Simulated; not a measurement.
# CH₃BFNO: one molecule under many settings

Aim: run CH₃BFNO under a spread of inputs, and see what each costs and gives.

Program: an electronic-structure code, Gaussian basis. Level of theory: the settings change from run to run. These are calculated values, not measurements.

## (1) The relaxed structure

An earlier PBE0-D4 in a triple-zeta def2 set relaxation fixed the geometry.

8 atoms, charge 0, spin multiplicity 1.

Atoms are counted from 1 here; the program's logs count them from 0.

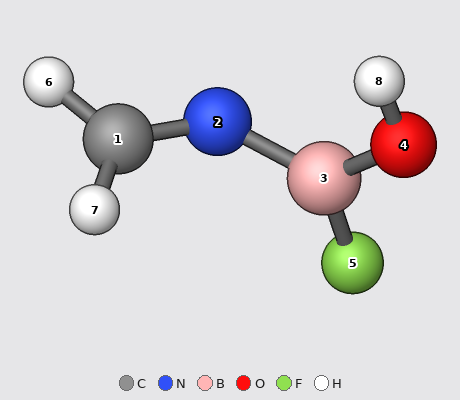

The structure; carbon grey, nitrogen blue, boron pink, oxygen red, fluorine green, hydrogen white; atoms are numbered from 1 in the order of the file.

As a file:

```mol
CH3BFNO
  3D, bonds by distance, orders not assigned

  8  7  0  0  0  0  0  0  0  0999 V2000
   -0.4164    0.8495   -1.1147 C   0  0
   -0.3772    0.5255    0.0927 N   0  0
    0.5030   -0.2713    0.8831 B   0  0
    0.2543   -1.5671    1.1973 O   0  0
    1.5741    0.2908    1.4351 F   0  0
   -1.2121    1.5027   -1.4873 H   0  0
    0.3175    0.5169   -1.8618 H   0  0
   -0.5510   -1.9040    0.7998 H   0  0
  1  2  8  0
  2  3  8  0
  3  4  8  0
  3  5  8  0
  1  6  8  0
  1  7  8  0
  4  8  8  0
M  END
```

## (2) LC-wPBE/cc-pVTZ-DK

This run has atoms shaken by 0.15 Å.

Contents of in.yaml:

```yaml
crystal:
  periodic: [false, false, false]
  atoms:
    - {symbol: C, position_ang: [-0.431821, 0.928647, -0.988181]}
    - {symbol: N, position_ang: [-0.124148, 0.330622, 0.035840]}
    - {symbol: B, position_ang: [0.392455, -0.320062, 1.064022]}
    - {symbol: O, position_ang: [0.203347, -1.388576, 1.247364]}
    - {symbol: F, position_ang: [1.644130, 0.519787, 1.368964]}
    - {symbol: H, position_ang: [-1.225871, 1.586240, -1.378452]}
    - {symbol: H, position_ang: [0.196842, 0.486162, -1.607181]}
    - {symbol: H, position_ang: [-0.337630, -2.064036, 0.784403]}
basis:
  gaussian: {orbitals: cc-pVTZ-DK}
hamiltonian: {xc: {name: LC-wPBE}}
output: {forces: true}
```

On the command line:

```console
$ dft run in.yaml --threads 2 --pin off --events-out ev --progress --plain --max-ram 4352MiB
```

The program printed:

```text
Functional definition: LC-wPBE
  name "LC-wPBE"
  cite "Vydrov & Scuseria, J. Chem. Phys. 125, 234109 (2006) doi:10.1063/1.2409292"
  cite "Heyd & Scuseria, J. Chem. Phys. 120, 7274 (2004) doi:10.1063/1.1668634"
  cite "Ernzerhof & Perdew, J. Chem. Phys. 109, 3313 (1998) doi:10.1063/1.476928"
  cite "Perdew, Burke & Ernzerhof, Phys. Rev. Lett. 77, 3865 (1996) doi:10.1103/PhysRevLett.77.3865"
  parent pbe
  parameter omega = 0.4/bohr
  exchange = pbe_x_sr(omega) + exact_x_lr(omega)
  correlation = pbe_c
1049 factors; their error is unknown
304 factors; integrals over basis functions are off by at most 2.2e-5 eV
mean field evaluation 1: about -8010.7058 eV, gradient 6.7e1 eV
mean field evaluation 2: about -8011.9822 eV, gradient 6.3e1 eV
mean field evaluation 4: about -8017.5994 eV, gradient 2.6e0 eV
mean field evaluation 8: about -8017.6122 eV, gradient 6.0e-2 eV
mean field evaluation 16: about -8017.5818 eV, gradient 2.2e-4 eV
mean field -8017.58177966 eV, -294.6406958903 hartree, gradient 1.5e-5 eV, S^2 0.000000; 0 other end points of the search recorded, 0 dependent functions left out
the calculation of the forces begins
reference -8017.58177966 eV, -294.6406958905 hartree; 19, 19 occupied and 173, 173 virtual orbitals, 1049 factors
Total energy: -8017.58177966 eV, -294.6406958905 hartree
Relativity: scalar
Atom 0 at    -0.431821     0.928647    -0.988181 Å, force    -1.299104    -0.034462     0.403657 eV/Å
Atom 1 at    -0.124148     0.330622     0.035840 Å, force    -3.723181     3.533148     0.538995 eV/Å
Atom 2 at     0.392455    -0.320062     1.064022 Å, force     8.025402    21.818166    -4.173157 eV/Å
Atom 3 at     0.203347    -1.388576     1.247364 Å, force    -4.046484   -23.913116     5.520207 eV/Å
Atom 4 at     1.644130     0.519787     1.368964 Å, force    -2.342325    -2.198178     0.917308 eV/Å
Atom 5 at    -1.225871     1.586240    -1.378452 Å, force     0.033493     0.109779     1.199435 eV/Å
Atom 6 at     0.196842     0.486162    -1.607181 Å, force     2.531460    -0.582388    -5.247160 eV/Å
Atom 7 at    -0.337630    -2.064036     0.784403 Å, force     0.820738     1.267051     0.840714 eV/Å
Dipole moment:    -0.700764    -0.471891    -0.469646 e Å
```

It took 3.3 s on 2 threads of Arm Neoverse V1, shared host; peak memory 0.26 GiB.

Largest force 24.873 eV/Å, dipole 4.64 D.

## (3) PBEsol/aug-cc-pVTZ

Set apart from the defaults: unrestricted orbitals, D4 dispersion, the search for lower states set to light.

Contents of in.yaml:

```yaml
crystal:
  periodic: [false, false, false]
  atoms:
    - {symbol: C, position_ang: [-0.416405, 0.849481, -1.114667]}
    - {symbol: N, position_ang: [-0.377198, 0.525481, 0.092721]}
    - {symbol: B, position_ang: [0.502962, -0.271322, 0.883067]}
    - {symbol: O, position_ang: [0.254300, -1.567108, 1.197307]}
    - {symbol: F, position_ang: [1.574094, 0.290794, 1.435140]}
    - {symbol: H, position_ang: [-1.212124, 1.502669, -1.487295]}
    - {symbol: H, position_ang: [0.317528, 0.516949, -1.861835]}
    - {symbol: H, position_ang: [-0.550956, -1.904044, 0.799764]}
basis:
  gaussian: {orbitals: aug-cc-pVTZ}
magnetization: {spin_polarized: true, initial_magnetization: 0}
hamiltonian: {xc: {name: PBEsol}, dispersion: d4}
scf: {lower_state_search: light}
output: {forces: true}
```

The command is unchanged.

The program printed:

```text
Functional definition: PBEsol
  name "PBEsol"
  cite "Perdew et al., Phys. Rev. Lett. 100, 136406 (2008) doi:10.1103/PhysRevLett.100.136406"
  cite "Perdew, Burke & Ernzerhof, Phys. Rev. Lett. 77, 3865 (1996) doi:10.1103/PhysRevLett.77.3865"
  parent pbesol
  exchange = pbesol_x
  correlation = pbesol_c
1254 factors; their error is unknown
mean field evaluation 1: about -7972.7741 eV, gradient 5.9e1 eV
mean field evaluation 2: about -7919.0233 eV, gradient 1.2e2 eV
mean field evaluation 4: about -7984.0983 eV, gradient 1.6e1 eV
mean field evaluation 8: about -7985.0933 eV, gradient 1.8e-1 eV
mean field evaluation 16: about -7985.0543 eV, gradient 2.2e-4 eV
mean field -7985.05434790 eV, -293.4453348211 hartree, gradient 1.8e-5 eV, S^2 0.000000; 0 other end points of the search recorded, 0 dependent functions left out
the calculation of the forces begins
reference -7985.05440263 eV, -293.4453368324 hartree; 19, 19 occupied and 280, 280 virtual orbitals, 1254 factors
Total energy: -7985.09426625 eV, -293.4468017934 hartree
Atom 0 at    -0.416405     0.849481    -1.114667 Å, force    -0.060072     0.122564    -0.345466 eV/Å
Atom 1 at    -0.377198     0.525481     0.092721 Å, force     0.002253    -0.147651     0.580018 eV/Å
Atom 2 at     0.502962    -0.271322     0.883067 Å, force    -0.156878     0.144431    -0.154697 eV/Å
Atom 3 at     0.254300    -1.567108     1.197307 Å, force     0.404458    -0.190898     0.347410 eV/Å
Atom 4 at     1.574094     0.290794     1.435140 Å, force     0.332744     0.181625     0.184458 eV/Å
Atom 5 at    -1.212124     1.502669    -1.487295 Å, force    -0.265761     0.220726    -0.124980 eV/Å
Atom 6 at     0.317528     0.516949    -1.861835 Å, force     0.241842    -0.113656    -0.240599 eV/Å
Atom 7 at    -0.550956    -1.904044     0.799764 Å, force    -0.498586    -0.217141    -0.246143 eV/Å
Dipole moment:    -0.342291    -0.074754    -0.556868 e Å
```

Run time: 9 s. Hardware: 2 threads of Arm Neoverse V1, shared host; peak memory 0.48 GiB.

Largest force 0.599 eV/Å, dipole 3.16 D, ⟨S²⟩ 0.000.

## (4) wB97/def2-TZVPD

Set apart from the defaults: atoms shaken by 0.08 Å, a grid of angular degree 11.

Contents of in.yaml:

```yaml
crystal:
  periodic: [false, false, false]
  atoms:
    - {symbol: C, position_ang: [-0.371677, 0.752740, -1.204512]}
    - {symbol: N, position_ang: [-0.255410, 0.509925, 0.193490]}
    - {symbol: B, position_ang: [0.533683, -0.249150, 0.829589]}
    - {symbol: O, position_ang: [0.081350, -1.477922, 1.186732]}
    - {symbol: F, position_ang: [1.580991, 0.250491, 1.148114]}
    - {symbol: H, position_ang: [-1.102756, 1.521720, -1.582000]}
    - {symbol: H, position_ang: [0.281648, 0.516268, -1.808912]}
    - {symbol: H, position_ang: [-0.589210, -1.975634, 0.928950]}
basis:
  gaussian: {orbitals: def2-TZVPD, final_grid: {core_spheres: 5, valence_spheres: 4, degree: 11}}
hamiltonian: {xc: {name: wB97}}
```

The command is unchanged.

The program printed:

```text
Functional definition: wB97
  name "wB97"
  cite "Chai & Head-Gordon, J. Chem. Phys. 128, 084106 (2008) doi:10.1063/1.2834918"
  cite "Becke, J. Chem. Phys. 107, 8554 (1997) doi:10.1063/1.475007"
  parameter omega = 0.4/bohr
  parameter cx1 = 1.13116
  parameter cx2 = -2.74915
  parameter cx3 = 12.0900
  parameter cx4 = -5.71642
  parameter css1 = -2.55352
  parameter css2 = 11.8926
  parameter css3 = -26.9452
  parameter css4 = 17.0927
  parameter cos1 = 3.99051
  parameter cos2 = -17.0066
  parameter cos3 = 1.07292
  parameter cos4 = 8.88211
  # The coefficients of nought are those of the uniform gas.
  exchange = spin_sum(e_x_unif_sr(omega)*poly(b97_u_x, 1, cx1, cx2, cx3, cx4)) + exact_x_lr(omega)
  correlation = spin_sum(e_c_pw_same_spin*poly(b97_u_same, 1, css1, css2, css3, css4))
      + integral(e_c_pw_opposite_spin*poly(b97_u_opposite, 1, cos1, cos2, cos3, cos4))
1052 factors; their error is unknown
450 factors; integrals over basis functions are off by at most 3.4e-5 eV
mean field evaluation 1: about -8010.3321 eV, gradient 6.5e1 eV
mean field evaluation 2: about -8009.1847 eV, gradient 7.0e1 eV
mean field evaluation 4: about -8017.4602 eV, gradient 4.3e0 eV
mean field evaluation 8: about -8017.5004 eV, gradient 1.5e-1 eV
mean field evaluation 16: about -8017.4795 eV, gradient 1.0e-3 eV
mean field -8017.47954093 eV, -294.6369386864 hartree, gradient 4.0e-5 eV, S^2 0.000000; 0 other end points of the search recorded, 0 dependent functions left out
reference -8017.47952778 eV, -294.6369382031 hartree; 19, 19 occupied and 199, 199 virtual orbitals, 1052 factors
Total energy: -8017.47952778 eV, -294.6369382031 hartree
```

It took 2.7 s on 2 threads of Arm Neoverse V1, shared host; peak memory 0.35 GiB.

## (5) SPW92/def2-mTZVPP

Contents of in.yaml:

```yaml
crystal:
  periodic: [false, false, false]
  atoms:
    - {symbol: C, position_ang: [-0.416405, 0.849481, -1.114667]}
    - {symbol: N, position_ang: [-0.377198, 0.525481, 0.092721]}
    - {symbol: B, position_ang: [0.502962, -0.271322, 0.883067]}
    - {symbol: O, position_ang: [0.254300, -1.567108, 1.197307]}
    - {symbol: F, position_ang: [1.574094, 0.290794, 1.435140]}
    - {symbol: H, position_ang: [-1.212124, 1.502669, -1.487295]}
    - {symbol: H, position_ang: [0.317528, 0.516949, -1.861835]}
    - {symbol: H, position_ang: [-0.550956, -1.904044, 0.799764]}
basis:
  gaussian: {orbitals: def2-mTZVPP}
hamiltonian: {xc: {name: SPW92}}
```

The command is unchanged.

The program printed:

```text
Functional definition: SPW92
  name "SPW92"
  cite "Dirac, Proc. Camb. Phil. Soc. 26, 376 (1930) doi:10.1017/S0305004100016108"
  cite "Slater, Phys. Rev. 81, 385 (1951) doi:10.1103/PhysRev.81.385"
  cite "Perdew & Wang, Phys. Rev. B 45, 13244 (1992) doi:10.1103/PhysRevB.45.13244"
  exchange = slater_x
  correlation = pw_c
989 factors; their error is unknown
mean field evaluation 1: about -7948.7300 eV, gradient 8.3e1 eV
mean field evaluation 2: about -7915.1382 eV, gradient 1.5e2 eV
mean field evaluation 4: about -7960.4707 eV, gradient 1.5e1 eV
mean field evaluation 8: about -7960.9162 eV, gradient 1.6e-1 eV
mean field evaluation 16: about -7960.8977 eV, gradient 3.0e-4 eV
mean field -7960.89770400 eV, -292.5575945316 hartree, gradient 9.5e-6 eV, S^2 0.000000; 0 other end points of the search recorded, 0 dependent functions left out
reference -7960.89773834 eV, -292.5575957939 hartree; 19, 19 occupied and 106, 106 virtual orbitals, 989 factors
Total energy: -7960.89773834 eV, -292.5575957939 hartree
```

Wall time 0.85 s (2 threads of Arm Neoverse V1, shared host).

## (6) PBE0-DH/def2-TZVPD

This run has finite nuclei.

Changes to in.yaml since step 5:

```diff
@@ -12,3 +12,3 @@
 basis:
-  gaussian: {orbitals: def2-mTZVPP}
-hamiltonian: {xc: {name: SPW92}}
+  gaussian: {orbitals: def2-TZVPD, nuclear_model: gaussian}
+hamiltonian: {xc: {name: PBE0-DH}}
```

Same command.

The program printed:

```text
Functional definition: PBE0-DH
  name "PBE0-DH"
  cite "Brémond & Adamo, J. Chem. Phys. 135, 024106 (2011) doi:10.1063/1.3604569"
  cite "Perdew, Burke & Ernzerhof, Phys. Rev. Lett. 77, 3865 (1996) doi:10.1103/PhysRevLett.77.3865"
  parameter a = 1/2
  parameter c = 1/8
  exchange = (1 - a)*pbe_x + a*exact_x
  correlation = (1 - c)*pbe_c + c*(mp2_os + mp2_ss)
1440 factors; integrals over basis functions are off by at most 1.2e-3 eV
mean field evaluation 1: about -8004.2248 eV, gradient 5.8e1 eV
mean field evaluation 2: about -8004.2759 eV, gradient 5.8e1 eV
mean field evaluation 4: about -8009.7981 eV, gradient 6.1e0 eV
mean field evaluation 8: about -8009.8824 eV, gradient 6.4e-1 eV
mean field evaluation 16: about -8009.8833 eV, gradient 2.1e-4 eV
mean field -8009.88331233 eV, -294.3577824342 hartree, gradient 4.3e-7 eV, S^2 0.000000; 0 other end points of the search recorded, 0 dependent functions left out
5 core orbitals not correlated: weight in the atoms' cores, before any rotation towards them, 1.000 or more for the frozen orbitals, at most 0.000 for the correlated occupied ones
reference -8009.88334040 eV, -294.3577834659 hartree; 14, 14 occupied and 199, 199 virtual orbitals, 1440 factors
second order -30.70948316 eV of doubles, -0.00000000 eV of singles
Total energy: -8013.72202580 eV, -294.4988525523 hartree
```

Run time: 7.5 s. Hardware: 2 threads of Arm Neoverse V1, shared host; peak memory 0.56 GiB.

(Part 1 of 2 ends here.)
